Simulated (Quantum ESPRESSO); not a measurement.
## Sb K-edge XANES of NdSb (P4/mmm)

What does one-electron theory with a core hole give for the Sb K edge of NdSb (P4/mmm)?

Method: X-ray absorption near-edge structure, plane-wave PAW PBE, one-electron final states by a Lanczos continued fraction, without spin-orbit coupling, in Quantum ESPRESSO 7.5.

## Step 1: Starting point

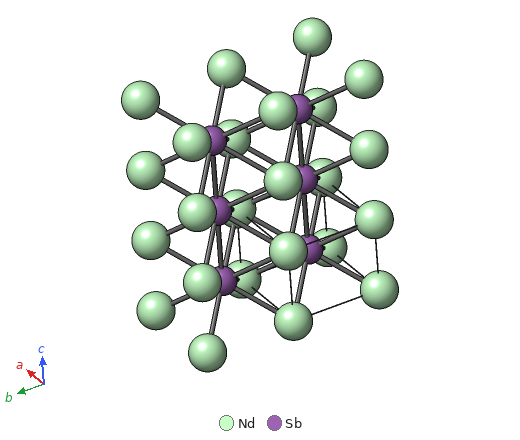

Start, viewed from a free direction; neodymium light green, antimony purple. 1×2×3 cells are drawn. Some periodic images of atoms are drawn too.

Structure file:

```cif
data_structure
_symmetry_space_group_name_H-M 'P 1'
_symmetry_Int_Tables_number 1
_cell_length_a 3.8060
_cell_length_b 3.8060
_cell_length_c 3.1230
_cell_angle_alpha 90.000
_cell_angle_beta 90.000
_cell_angle_gamma 90.000
_cell_volume 45.24
loop_
_atom_site_label
_atom_site_type_symbol
_atom_site_fract_x
_atom_site_fract_y
_atom_site_fract_z
_atom_site_occupancy
Nd1 Nd 0.00000 0.00000 0.00000 1
Sb2 Sb 0.50000 0.50000 0.50000 1
```

## Step 2: The field without a hole

The ground state comes first: it tells whether the system has a gap, which decides how the excited electron is treated.

The PAW data sets are made with ld1.x, with reconstruction data.

Contents of scf.in:

```
&control
   calculation='scf', prefix='x', pseudo_dir='../pp', outdir='tmp', tprnfor=.true.
/
&system
   ibrav=0, nat=2, ntyp=2, nbnd=12
   ecutwfc=40, ecutrho=230
   occupations='smearing', smearing='mv', degauss=0.015
/
&electrons
   conv_thr=2.0e-08, electron_maxstep=120
   mixing_beta=0.5
/
ATOMIC_SPECIES
Nd 1.0 Nd.pbe-spdn-kjpaw.UPF
Sb3 1.0 Sb.pbe-n-kjpaw.UPF
CELL_PARAMETERS angstrom
  3.80600000 0.00000000 0.00000000
  0.00000000 3.80600000 0.00000000
  0.00000000 0.00000000 3.12300000
ATOMIC_POSITIONS crystal
Nd   0.00000000 0.00000000 0.00000000
Sb3  0.50000000 0.50000000 0.50000000
K_POINTS automatic
7 7 9 0 0 0
```

The run is started by

```console
$ OMP_NUM_THREADS=1 mpirun --oversubscribe --bind-to none -np 4 pw.x -nk 4 -in scf.in > scf.out
```

The program printed:

```text
     [... banner and references ...]
using ibrav=0 with symmetry is DISCOURAGED, use correct ibrav instead

     G-vector sticks info
     --------------------

     Using Slab Decomposition

     bravais-lattice index     =            0
     lattice parameter (alat)  =       7.1923  a.u.
     unit-cell volume          =     305.2855 (a.u.)^3
     number of atoms/cell      =            2
     number of atomic types    =            2
     number of electrons       =        16.00
     number of Kohn-Sham states=           12
     kinetic-energy cutoff     =      40.0000  Ry
     charge density cutoff     =     230.0000  Ry
     scf convergence threshold =      2.0E-08
     mixing beta               =       0.5000
     number of iterations used =            8  plain     mixing
     Exchange-correlation= SLA  PW   PBX  PBC
                           (   1   4   3   4   0   0   0)

     celldm(1)=   7.192298  celldm(2)=   0.000000  celldm(3)=   0.000000
     celldm(4)=   0.000000  celldm(5)=   0.000000  celldm(6)=   0.000000

     crystal axes: (cart. coord. in units of alat)
               a(1) = (   1.000000   0.000000   0.000000 )
               a(2) = (   0.000000   1.000000   0.000000 )
               a(3) = (   0.000000   0.000000   0.820547 )

     reciprocal axes: (cart. coord. in units 2 pi/alat)
               b(1) = (  1.000000  0.000000  0.000000 )
               b(2) = (  0.000000  1.000000  0.000000 )
               b(3) = (  0.000000  0.000000  1.218700 )

     PseudoPot. #1 for Nd:     Pseudo is Projector augmented-wave + core cor, Zval = 11.0

     PseudoPot. #2 for Sb:     Pseudo is Projector augmented-wave + core cor, Zval =  5.0

     atomic species   valence    mass     pseudopotential
     Nd               11.00     1.00000     Nd( 1.00)
     Sb3               5.00     1.00000     Sb( 1.00)

     16 Sym. Ops., with inversion, found

   Cartesian axes

     site n.     atom                  positions (alat units)
         1        Nd     tau(   1) = (   0.0000000   0.0000000   0.0000000  )
         2        Sb3    tau(   2) = (   0.5000000   0.5000000   0.4102733  )

     number of k points=    50  Marzari-Vanderbilt smearing, width (Ry)=  0.0150
                       cart. coord. in units 2pi/alat
        k(    1) = (   0.0000000   0.0000000   0.0000000), wk =   0.0045351
        k(    2) = (   0.0000000   0.0000000   0.1354111), wk =   0.0090703
        k(    3) = (   0.0000000   0.0000000   0.2708222), wk =   0.0090703
        k(    4) = (   0.0000000   0.0000000   0.4062333), wk =   0.0090703
        k(    5) = (   0.0000000   0.0000000   0.5416444), wk =   0.0090703
[...]
k(   48) = (   0.4285714   0.4285714   0.2708222), wk =   0.0362812
        k(   49) = (   0.4285714   0.4285714   0.4062333), wk =   0.0362812
        k(   50) = (   0.4285714   0.4285714   0.5416444), wk =   0.0362812

     Dense  grid:    18025 G-vectors     FFT dimensions: (  36,  36,  30)

     Smooth grid:    10479 G-vectors     FFT dimensions: (  30,  30,  24)

     Initial potential from superposition of free atoms

     starting charge      15.9740, renormalised to      16.0000
     Starting wfcs are   17 randomized atomic wfcs
     Checking if some PAW data can be deallocated...

     per-process dynamical memory:    33.6 Mb

     Self-consistent Calculation

     iteration #  1     ecut=    40.00 Ry     beta= 0.50
     Davidson diagonalization with overlap
     ethr =  1.00E-02,  avg # of iterations =  2.7

     Threshold (ethr) on eigenvalues was too large:
     Diagonalizing with lowered threshold

     Davidson diagonalization with overlap
     ethr =  2.01E-04,  avg # of iterations =  3.1

     total energy              =    -847.04940919 Ry
     estimated scf accuracy    <       0.03286583 Ry

     iteration #  2     ecut=    40.00 Ry     beta= 0.50
     Davidson diagonalization with overlap
     ethr =  2.05E-04,  avg # of iterations =  2.2

     total energy              =    -847.05500398 Ry
     estimated scf accuracy    <       0.00408937 Ry

     iteration #  3     ecut=    40.00 Ry     beta= 0.50
     Davidson diagonalization with overlap
     ethr =  2.56E-05,  avg # of iterations =  3.0

     total energy              =    -847.05564099 Ry
     estimated scf accuracy    <       0.00044493 Ry

     iteration #  4     ecut=    40.00 Ry     beta= 0.50
     Davidson diagonalization with overlap
     ethr =  2.78E-06,  avg # of iterations =  3.6

     total energy              =    -847.05568770 Ry
     estimated scf accuracy    <       0.00004554 Ry

     iteration #  5     ecut=    40.00 Ry     beta= 0.50
     Davidson diagonalization with overlap
     ethr =  2.85E-07,  avg # of iterations =  2.5

     total energy              =    -847.05569877 Ry
     estimated scf accuracy    <       0.00001406 Ry

     iteration #  6     ecut=    40.00 Ry     beta= 0.50
     Davidson diagonalization with overlap
     ethr =  8.79E-08,  avg # of iterations =  1.9

     total energy              =    -847.05570099 Ry
     estimated scf accuracy    <       0.00000032 Ry

     iteration #  7     ecut=    40.00 Ry     beta= 0.50
     Davidson diagonalization with overlap
     ethr =  1.99E-09,  avg # of iterations =  4.3

     total energy              =    -847.05570123 Ry
     estimated scf accuracy    <       0.00000009 Ry

     iteration #  8     ecut=    40.00 Ry     beta= 0.50
     Davidson diagonalization with overlap
     ethr =  5.55E-10,  avg # of iterations =  2.1

     End of self-consistent calculation

          k = 0.0000 0.0000 0.0000 (  1291 PWs)   bands (ev):

   -23.8443  -5.0117  -5.0117  -4.0084   2.2580  12.0022  12.5474  13.6909
    13.6909  16.5857  17.4548  19.1727

          k = 0.0000 0.0000 0.1354 (  1312 PWs)   bands (ev):

   -23.8150  -4.9755  -4.9755  -4.3224   2.5163  12.1483  12.8470  13.5626
    13.5626  16.3765  16.6792  18.7542

          k = 0.0000 0.0000 0.2708 (  1308 PWs)   bands (ev):

   -23.7396  -5.0354  -4.8819  -4.8819   3.2123  12.1025  12.5695  13.1259
    13.1259  16.5449  16.9355  18.4690

          k = 0.0000 0.0000 0.4062 (  1296 PWs)   bands (ev):

   -23.6517  -5.7462  -4.7722  -4.7722   4.2351  10.0521  12.5203  12.5203
    13.1902  17.2707  18.9185  18.9796

          k = 0.0000 0.0000 0.5416 (  1292 PWs)   bands (ev):

   -23.5930  -6.1693  -4.6987  -4.6987   5.3911   8.2476  12.1061  12.1061
    13.7609  17.5244  18.4214  20.1433

[...]
k = 0.4286 0.4286 0.2708 (  1294 PWs)   bands (ev):

   -23.6764  -5.3201  -5.3053  -4.8514   4.1340  10.1888  10.3082  13.4801
    15.5679  16.8235  17.0505  19.5055

          k = 0.4286 0.4286 0.4062 (  1316 PWs)   bands (ev):

   -23.5924  -5.5148  -5.1726  -5.1622   5.0177   9.5542   9.6484  11.1880
    16.8635  17.2367  18.0574  19.9694

          k = 0.4286 0.4286 0.5416 (  1320 PWs)   bands (ev):

   -23.5363  -5.9132  -5.0748  -5.0650   6.0384   8.7595   9.2212   9.7895
    17.2613  17.5791  19.7842  20.4036

     the Fermi energy is    13.8274 ev

!    total energy              =    -847.05570125 Ry
     total all-electron energy =    -32211.480265 Ry
     estimated scf accuracy    <          3.4E-09 Ry
     smearing contrib. (-TS)   =      -0.00003767 Ry
     internal energy E=F+TS    =    -847.05566358 Ry

     The total energy is F=E-TS. E is the sum of the following terms:
     one-electron contribution =       3.62171768 Ry
     hartree contribution      =       8.66718890 Ry
     xc contribution           =     -81.59102668 Ry
     ewald contribution        =     -74.32462507 Ry
     one-center paw contrib.   =    -703.42891842 Ry

     convergence has been achieved in   8 iterations

     Forces acting on atoms (cartesian axes, Ry/au):

     atom    1 type  1   force =     0.00000000    0.00000000    0.00000000
     atom    2 type  2   force =     0.00000000    0.00000000    0.00000000

     Total force =     0.000000     Total SCF correction =     0.000000

     XML data file, charge density, pseudopotentials, collected wavefunctions

=------------------------------------------------------------------------------=
   JOB DONE.
=------------------------------------------------------------------------------=
```

Elapsed: 4.6 s, on 4 MPI ranks of AMD EPYC 9R14 (Zen 4), shared host; peak memory 0.08 GiB; 17 s of CPU time.

Absorbing atoms carry a label of their own (element plus a letter or digit), as the spectrum program needs them as separate species.

The mesh shows no gap, so the system is treated as a metal and the core electron is put at the Fermi level (neutral cell).

## Step 3: Spectrum without a core hole, Sb atom 2

Without a hole the spectrum is the empty density of states of the right symmetry on the absorber, weighted by matrix elements. It needs only the small cell and serves as the baseline.

The absorber has 8 Nd at 3.11 Å and 2 Sb at 3.12 Å (10-fold, site symmetry 4/mmm).

Contents of xspectra.in:

```
&input_xspectra
   calculation='xanes_dipole', edge='K'
   prefix='x', outdir='tmp', xiabs=2, xe0=13.8274
   xonly_plot=.false., x_save_file='xanes.sav'
   xniter=3000, xcheck_conv=20, xerror=0.005
   xcoordcrys=.false., xepsilon(1)=1, xepsilon(2)=0, xepsilon(3)=0
/
&plot
   xnepoint=501, xemin=-10, xemax=70, terminator=.true., cut_occ_states=.true.
   xgamma=0.4
/
&pseudos
   filecore='../Sb.wfc'
/
&cut_occ
   cut_desmooth=0.1, cut_stepl=0.05, cut_stepu=0.05, cut_ierror=1e-5
/
6 6 8 0 0 0
```

The run is started by

```console
$ OMP_NUM_THREADS=1 mpirun --oversubscribe --bind-to none -np 4 xspectra.x -nk 4 -in xspectra.in > xspectra.out
```

The program printed:

```text
     [... banner and references ...]
Reading input_file

     calculation: xanes_dipole

     xepsilon  [cartesian coordinates]:   1.000000   0.000000   0.000000

     xonly_plot: FALSE
        => complete calculation: Lanczos + spectrum plot

     filecore (core-wavefunction file): ../Sb.wfc

     main plot parameters:
        cut_occ_states: TRUE
        gamma_mode:  constant
        -> using xgamma [eV]:  0.40
        xemin [eV]: -10.00
        xemax [eV]:  70.00
        xnepoint:  501
        xe0 [eV]:  13.827400 (energy zero read in input file)

[...]
x_save_file name:
     ->  xanes.sav
     x_save_file version:  2

     ... End STEP 1 ...

     ... Begin STEP 2 ...

     The spectrum is calculated using the following parameters:
        xe0 [eV]:   13.8274
        the occupied states are elimintate from the spectrum
        xemin [eV]: -10.00
        xemax [eV]:  70.00
        xnepoint:  501
        constant broadening parameter [eV]:    0.400
        Core level energy [eV]: -0.3049E+05
         (from electron binding energy of neutral atoms in X-ray data booklet)

     Cross-section successfully written in xanes.dat

     ... End STEP 2 ...

                                END JOB XSpectra
```

Run time: 21 s. Hardware: 4 MPI ranks; peak memory 0.07 GiB.

The core hole lives too briefly for so narrow a line (tabulated full width 9.2 eV). The run keeps xgamma small, and the tables are broadened afterwards: Lorentzian half width 4.58 eV (not a setting of the program: the run's 0.4 eV curve was folded afterwards with a further Lorentzian).

The Sb K spectrum, Sb atom 2, no core hole (energy from the energy zero of the input (xe0, at the border of filled and empty states); intensity scaled to a mean of 1 over the first 20 eV; folded afterwards to Lorentzian half width 4.58 eV; the points at xe0, where the cut of filled states can leave a spike, are interpolated; polarised curves are means over the symmetry-equivalent atoms):

```csv
E (eV),isotropic,ε ⊥ c,ε ∥ c
-2.0,0.43,0.36,0.56
-0.5,0.55,0.46,0.73
1.0,0.68,0.57,0.89
2.5,0.81,0.70,1.02
4.0,0.92,0.84,1.10
5.5,1.02,0.96,1.14
7.0,1.08,1.05,1.15
8.5,1.10,1.09,1.11
10.0,1.09,1.10,1.06
11.5,1.07,1.09,1.03
13.0,1.05,1.08,1.01
14.5,1.05,1.07,1.02
16.0,1.06,1.06,1.04
17.5,1.06,1.06,1.07
19.0,1.07,1.06,1.10
20.5,1.07,1.05,1.11
22.0,1.06,1.03,1.11
23.5,1.04,1.01,1.10
25.0,1.02,1.00,1.07
26.5,1.01,1.00,1.05
28.0,1.01,1.00,1.03
29.5,1.00,1.00,1.01
31.0,1.00,1.00,0.99
```

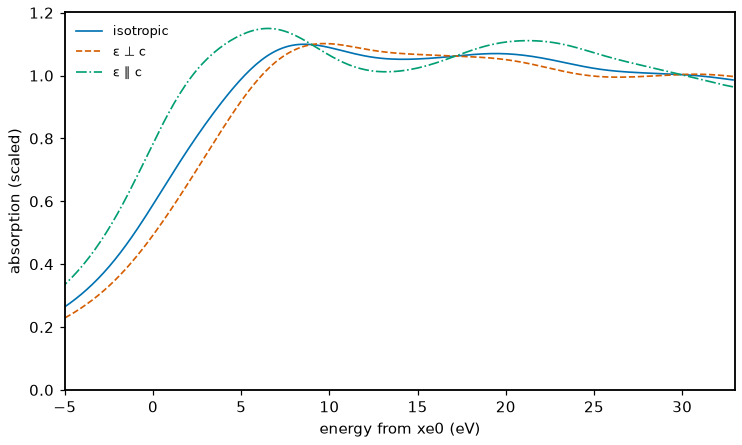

The Sb K edge, Sb atom 2, no core hole: main maxima at 8.6 and 19.4 eV.

Main maxima below 30 eV (height): 8.6 eV (1.10) and 19.4 eV (1.07). A K edge sees empty p states on the absorber.

## Step 4: Supercell without a hole, the energy reference

The photon energy needs a difference of total energies, so the cell and mesh of the coming hole run are first run without a hole.

Contents of scf.in:

```
&control
   calculation='scf', prefix='x', pseudo_dir='../pp', outdir='tmp', tprnfor=.true.
/
&system
   ibrav=0, nat=8, ntyp=2, nbnd=39
   ecutwfc=40, ecutrho=230
   occupations='smearing', smearing='mv', degauss=0.015
/
&electrons
   conv_thr=8.0e-08, electron_maxstep=120
   mixing_beta=0.5
/
ATOMIC_SPECIES
Nd 1.0 Nd.pbe-spdn-kjpaw.UPF
Sb 1.0 Sb.pbe-n-kjpaw.UPF
CELL_PARAMETERS angstrom
  -3.80600000 -3.80600000 -3.12300000
  3.80600000 3.80600000 -3.12300000
  3.80600000 -3.80600000 -3.12300000
ATOMIC_POSITIONS crystal
Nd   0.00000000 0.00000000 0.00000000
Nd   0.50000000 0.50000000 0.00000000
Nd   0.50000000 0.00000000 0.50000000
Nd   0.00000000 0.50000000 0.50000000
Sb   0.50000000 0.00000000 0.00000000
Sb   0.00000000 0.50000000 0.00000000
Sb   0.00000000 0.00000000 0.50000000
Sb   0.50000000 0.50000000 0.50000000
K_POINTS automatic
5 5 5 0 0 0
```

The run is started by

```console
$ OMP_NUM_THREADS=1 mpirun --oversubscribe --bind-to none -np 4 pw.x -nk 4 -in scf.in > scf.out
```

The program printed:

```text
     [... banner and references ...]
[banner, memory and clock lines left out]
Found identity + ( -0.5000 -0.5000  0.0000) symmetry
     This is a supercell, fractional translations are disabled
     using ibrav=0 with symmetry is DISCOURAGED, use correct ibrav instead

     G-vector sticks info

     bravais-lattice index     =            0
     lattice parameter (alat)  =      11.7596  a.u.
     unit-cell volume          =    1221.1419 (a.u.)^3
[...]
atom    1 type  1   force =     0.00000000    0.00000000    0.00000000
     atom    2 type  1   force =     0.00000000    0.00000000    0.00000000
     atom    3 type  1   force =     0.00000000    0.00000000    0.00000000
[...]
atom    7 type  2   force =     0.00000000   -0.00000000    0.00000000
     atom    8 type  2   force =     0.00000000    0.00000000    0.00000000

     Total force =     0.000000     Total SCF correction =     0.000000

     XML data file, charge density, pseudopotentials, collected wavefunctions
[key lines of the parts left out:]
!    total energy              =   -3388.22377855 Ry
the Fermi energy is    13.8295 ev
convergence has been achieved in   8 iterations
```

Elapsed: 24 s, on 4 MPI ranks; peak memory 0.18 GiB.

Reference energy: -1753038.075 eV with the cores included.

## Step 5: The atom with a core hole

The frozen core must hold the hole, so the absorber gets a data set of its own.

Contents of Sb.pbe-n-kjpaw-1sch.ld1.in:

```
&input
   title='Sb', zed=51., rel=1, iswitch=3, dft='PBE',
   config='1s1 2s2 2p6 3s2 3p6 3d10 4s2 4p6 5s2 5p4 4d10 5d-1'
/
&inputp
   file_pseudopw='Sb.pbe-n-kjpaw-1sch.UPF', author='',
   lpaw=.true.,
   pseudotype=3,
   lloc=-1,
   rcloc=2.1,
   which_augfun='PSQ',
   rmatch_augfun_nc=.true.,
   nlcc=.true.,
   new_core_ps=.true.,
   rcore=2.0,
   tm=.true.,
   zval=6,
   lgipaw_reconstruction=.true., use_paw_as_gipaw=.true.
/
6
5S  1  0  2.00  0.00  1.70  2.10  0.0
5S  1  0  0.00  6.30  1.70  2.10  0.0
5P  2  1  4.00  0.00  1.70  2.50  0.0
5P  2  1  0.00  6.30  1.70  2.50  0.0
5D  3  2  0.00  0.50  1.70  2.60  0.0
5D  3  2  0.00  4.30  1.70  2.60  0.0
```

The run is started by

```console
$ ld1.x < Sb.pbe-n-kjpaw-1sch.ld1.in > Sb.pbe-n-kjpaw-1sch.ld1.out
```

The program printed:

```text
     [... banner and references ...]
PAW data will be used for GIPAW calculation
     --------------------------- All-electron run ----------------------------

     Sb
     scalar relativistic calculation

     atomic number is 51.00
     dft =PBE   lsd =0 sic =0 latt =0  beta=0.20 tr2=1.0E-14
     Exchange-correlation= PBE
                           (   1   4   3   4   0   0   0)
     mesh =1243 r(mesh) =  98.80758 a.u. xmin = -7.00 dx = 0.01250
     1 Ry =  13.60569312 eV, c = 137.03599908

     n l     nl                  e(Ry)          e(Ha)          e(eV)
     1 0     1S 1( 1.00)     -2277.1292     -1138.5646    -30981.9213
     2 0     2S 1( 2.00)      -352.1025      -176.0512     -4790.5979
     2 1     2P 1( 6.00)      -319.4319      -159.7160     -4346.0928
[...]
3 2     3D 1(10.00)       -41.2621       -20.6311      -561.3996
[...]
4 2     4D 1(10.00)        -3.0822        -1.5411       -41.9351

     final scf error:  6.5E-15 reached in  28 iterations

     Etot =  -10712.111306 Ry,   -5356.055653 Ha, -145745.699128 eV

     Ekin =   11121.734385 Ry,    5560.867192 Ha,  151318.905033 eV
     Encl =  -26420.086144 Ry,  -13210.043072 Ha, -359463.584359 eV
     Eh   =    4892.541260 Ry,    2446.270630 Ha,   66566.414979 eV
     Exc  =    -306.300807 Ry,    -153.150403 Ha,   -4167.434781 eV

     normalization and overlap integrals

     s(1S/1S) =  1.000000  <r> =   0.0282  <r2> =    0.0011  r(max) =   0.0182
     s(1S/2S) = -0.014088
     s(1S/3S) = -0.005935
     s(1S/4S) = -0.002688
[...]
s(2S/2S) =  1.000000  <r> =   0.1209  <r2> =    0.0172  r(max) =   0.1021
[...]
s(2P/2P) =  1.000000  <r> =   0.1050  <r2> =    0.0135  r(max) =   0.0815
[...]
Ekin =   11121.734385 Ry,    5560.867192 Ha,  151318.905033 eV
     Encl =  -26420.086144 Ry,  -13210.043072 Ha, -359463.584359 eV
     Eh   =    4892.541260 Ry,    2446.270630 Ha,   66566.414979 eV
     Exc  =    -306.300807 Ry,    -153.150403 Ha,   -4167.434781 eV

     normalization and overlap integrals

[...]
s(3S/5S) = -0.000368
[...]
s(3P/5P) = -0.000255
     s(3D/3D) =  1.000000  <r> =   0.2966  <r2> =    0.1042  r(max) =   0.2389
     s(3D/4D) = -0.000623
     s(4S/4S) =  1.000000  <r> =   0.7694  <r2> =    0.6691  r(max) =   0.7087
     s(4S/5S) = -0.000232
     s(4P/4P) =  1.000000  <r> =   0.8219  <r2> =    0.7703  r(max) =   0.7358
     s(4P/5P) = -0.000160
     s(5S/5S) =  1.000000  <r> =   2.1008  <r2> =    5.0147  r(max) =   1.8097
     s(5P/5P) =  1.000000  <r> =   2.6710  <r2> =    8.2812  r(max) =   2.1829
     s(4D/4D) =  1.000000  <r> =   0.9703  <r2> =    1.1072  r(max) =   0.8132

     ------------------------ End of All-electron run ------------------------

     ---------------------- Testing the pseudopotential ----------------------

     Sb
     scalar relativistic calculation

     atomic number is 51.00   valence charge is  6.00
     dft = SLA  PW   PBX  PBC   lsd =0 sic =0 latt =0  beta=0.20 tr2=1.0E-14
     mesh =1243 r(mesh) =  98.80758 xmin = -7.00 dx = 0.01250

     n l     nl             e AE (Ry)        e PS (Ry)    De AE-PS (Ry)
     1 0     5S   1( 2.00)       -1.09360       -1.09360        0.00000
     2 1     5P   1( 4.00)       -0.43906       -0.43906        0.00000

     eps = 1.1E-15  iter =  3

     Etot =  -10712.111306 Ry,   -5356.055653 Ha, -145745.699128 eV
     Etotps =  -317.613216 Ry,    -158.806608 Ha,   -4321.347948 eV

     Ekin =      33.256856 Ry,      16.628428 Ha,     452.482571 eV
     Encl =     -57.721623 Ry,     -28.860811 Ha,    -785.342687 eV
     Ehrt =      13.152356 Ry,       6.576178 Ha,     178.946913 eV
     Ecxc =    -306.300804 Ry,    -153.150402 Ha,   -4167.434746 eV
     (Ecc =      -6.718016 Ry,      -3.359008 Ha,     -91.403259 eV)

     ---------------------- End of pseudopotential test ----------------------
```

Wall time 1.2 s (1 MPI rank); peak memory 0.13 GiB.

Removing the core electron and adding it to the valence shell costs the free atom 30623.6 eV.

[end of part 1 of 4]

[Banner, clock and machine lines of the logs are left out without a mark of their own.]

[Logs are printed without paths, hosts, clocks, repeated set-up lines and the standing remarks that a program may print on its own settings, such as how far it seeks lower states.]

[Hosts, paths, dates, database ids (printed as entryN), source tags and the programs' standing remarks are cut or masked in the printed files.]

[Lists of maxima count a maximum above −3 eV only where it reaches 4 % of the highest in the window and stands out from its surroundings by 2 % of it (1.5 % where it reaches 55 %); shoulders and weaker maxima are passed over, and of the rest the first, up to two pre-edge ones and the few strongest are named.]
